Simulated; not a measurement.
**InH2+ (triplet): inputs that go wrong at distance In1–H2 = 6.578 Å**

3 inputs are run for InH2+ (triplet) as typed; the log has to tell whether the result can be used and what must change.

Method: the settings change from run to run; program: unnamed code, Gaussian basis.

21 further runs of the same task are left out: 15 that didn't finish, 6 set aside as unsound or not needed.

## (1) The system

The geometry derives from a PBE0/def2-TZVP stationary point (not a proven minimum). One bond is set to the value named and the two fragments are kept rigid. No spin-orbit coupling is included. Elements past krypton take def2 core potentials.

3 atoms, charge 1, spin multiplicity 3.

Atoms are counted from 1 here; the program's logs count them from 0.

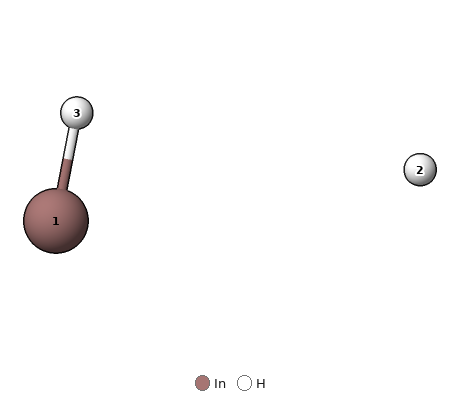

The geometry (indium brown, hydrogen white); atoms are numbered from 1 in the order of the file.

## (2) Input 1

in.yaml

```yaml
crystal:
  periodic: [false, false, false]
  atoms:
    - {symbol: In, position_ang: [0.000000, -0.023132, -0.059973]}
    - {symbol: H, position_ang: [0.000000, 3.801506, 5.291870]}
    - {symbol: H, position_ang: [0.000000, -1.166425, 1.539845]}
basis:
  gaussian: {orbitals: def2-SVP}
total_charge: 1
magnetization: {spin_polarized: false, initial_magnetization: 2}
correlation: {active_space: {window: {electrons: 4, orbitals: 4}, states: [{multiplicity: 3, irrep: Sigma, weights: [1]}]}}
scf: {lower_state_search: off}
```

Command:

```
$ dft run in.yaml --threads 1 --pin off --events-out ev --progress --plain --max-ram 2393MiB
```

The program printed:

```text
Functional definition: HF
  name "HF"
  cite "Fock, Z. Phys. 61, 126 (1930) doi:10.1007/BF01340294"
  parent pbe
  exchange = exact_x
  correlation = 0
these checks for a lower state are left out or cut short: stability, starts, cluster_reference, orbital_swaps, neighbouring_geometries, increment
the irreps are read with x along [0.000, 1.000, 0.000], y along [0.000, 0.000, 1.000] and z along [1.000, 0.000, 0.000] of the geometry given
724 factors; integrals over basis functions are off by at most 8.7e-8 eV
mean field evaluation 1: about -5169.7791 eV, gradient 5.6e0 eV
mean field evaluation 2: about -5169.7860 eV, gradient 5.6e0 eV
mean field evaluation 4: about -5170.1897 eV, gradient 6.8e-1 eV
mean field evaluation 8: about -5170.1981 eV, gradient 3.1e-1 eV
mean field evaluation 16: about -5170.2166 eV, gradient 1.2e-1 eV
mean field evaluation 32: about -5170.2168 eV, gradient 1.7e-6 eV
mean field -5170.21680051 eV, -190.0019629199 hartree, gradient 1.1e-6 eV, S^2 2.000000; 0 other end points of the search recorded, 0 dependent functions left out
reference -5170.21680051 eV, -190.0019629199 hartree; 12, 10 occupied and 24, 26 virtual orbitals, 724 factors
Error: the irrep Sigma is not accepted for these orbitals, which take A', A'', or 1 to 2
```

It took 0.36 s on 1 thread of Arm Neoverse V2, shared host.

**Diagnosis.** The run stopped with an error. The symmetry label isn't in the molecule's group. Cure: name an irrep that the log lists.

## (3) Input 2

in.yaml

```yaml
crystal:
  periodic: [false, false, false]
  atoms:
    - {symbol: In, position_ang: [0.000000, -0.023132, -0.059973]}
    - {symbol: H, position_ang: [0.000000, 3.801506, 5.291870]}
    - {symbol: H, position_ang: [0.000000, -1.166425, 1.539845]}
basis:
  gaussian: {orbitals: def2-mTZVP, point_charges: [{charge: -1.00, position_ang: [4.715, -0.080, -0.630]}]}
total_charge: 1
magnetization: {spin_polarized: false, initial_magnetization: 2}
hamiltonian: {xc: {name: PBE0}}
correlation: {method: fic_mrcisd_q, electrons: outside_noble_gas}
scf: {lower_state_search: full}
output: {forces: true}
```

Same command.

The program printed:

```text
Error: this correlation method needs an active space: name one as the reference
```

Run time: 0.03 s. Hardware: 1 thread of Arm Neoverse V2, shared host.

**Diagnosis.** The run was refused. This method needs an active space and has none. To mend it, add an active_space block.

## (4) Input 3

in.yaml

```yaml
crystal:
  periodic: [false, false, false]
  atoms:
    - {symbol: In, position_ang: [0.000000, -0.023132, -0.059973]}
    - {symbol: H, position_ang: [0.000000, 3.801506, 5.291870]}
    - {symbol: H, position_ang: [0.000000, -1.166425, 1.539845]}
basis:
  gaussian: {orbitals: def2-mTZVP}
total_charge: 1
magnetization: {spin_polarized: false, initial_magnetization: 2}
correlation: {method: fic_mrcisd_q, electrons: outside_noble_gas, active_space: {window: {electrons: 4, orbitals: 4}, states: [{multiplicity: 3, irrep: 12, weights: [1]}]}}
scf: {lower_state_search: off}
```

Same command.

The program printed:

```text
Functional definition: HF
  name "HF"
  cite "Fock, Z. Phys. 61, 126 (1930) doi:10.1007/BF01340294"
  parent pbe
  exchange = exact_x
  correlation = 0
these checks for a lower state are left out or cut short: stability, starts, cluster_reference, orbital_swaps, neighbouring_geometries, increment
the irreps are read with x along [0.000, 1.000, 0.000], y along [0.000, 0.000, 1.000] and z along [1.000, 0.000, 0.000] of the geometry given
846 factors; integrals over basis functions are off by at most 1.6e-7 eV
mean field evaluation 1: about -5169.7932 eV, gradient 5.8e0 eV
mean field evaluation 2: about -5169.8038 eV, gradient 5.9e0 eV
mean field evaluation 4: about -5170.2506 eV, gradient 8.4e-1 eV
mean field evaluation 8: about -5170.2715 eV, gradient 2.5e-1 eV
mean field evaluation 16: about -5170.2913 eV, gradient 1.2e-1 eV
mean field evaluation 32: about -5170.2913 eV, gradient 8.1e-6 eV
mean field -5170.29134900 eV, -190.0047025264 hartree, gradient 8.1e-6 eV, S^2 2.000000; 0 other end points of the search recorded, 0 dependent functions left out
reference -5170.29134900 eV, -190.0047025264 hartree; 12, 10 occupied and 30, 32 virtual orbitals, 846 factors
Error: the irrep 12 is not accepted for these orbitals, which take A', A'', or 1 to 2
```

Wall time 0.6 s (1 thread of Arm Neoverse V2, shared host).

**Diagnosis.** The run stopped with an error. The symmetry label isn't in the molecule's group. To mend it, name an irrep that the log lists.

## (5) How the runs ended

| input | level | ended | cause | time |
| --- | --- | --- | --- | --- |
| 1 | CASSCF(4,4)/def2-SVP | stopped by an error | the symmetry label isn't in the molecule's group | 0.36 s |
| 2 | 'fic_mrcisd_q'/def2-mTZVP | refused | this method needs an active space and has none | 0.03 s |
| 3 | MRCISD+Q(4,4)/def2-mTZVP | stopped by an error | the symmetry label isn't in the molecule's group | 0.6 s |

2 stopped by an error, 1 refused.
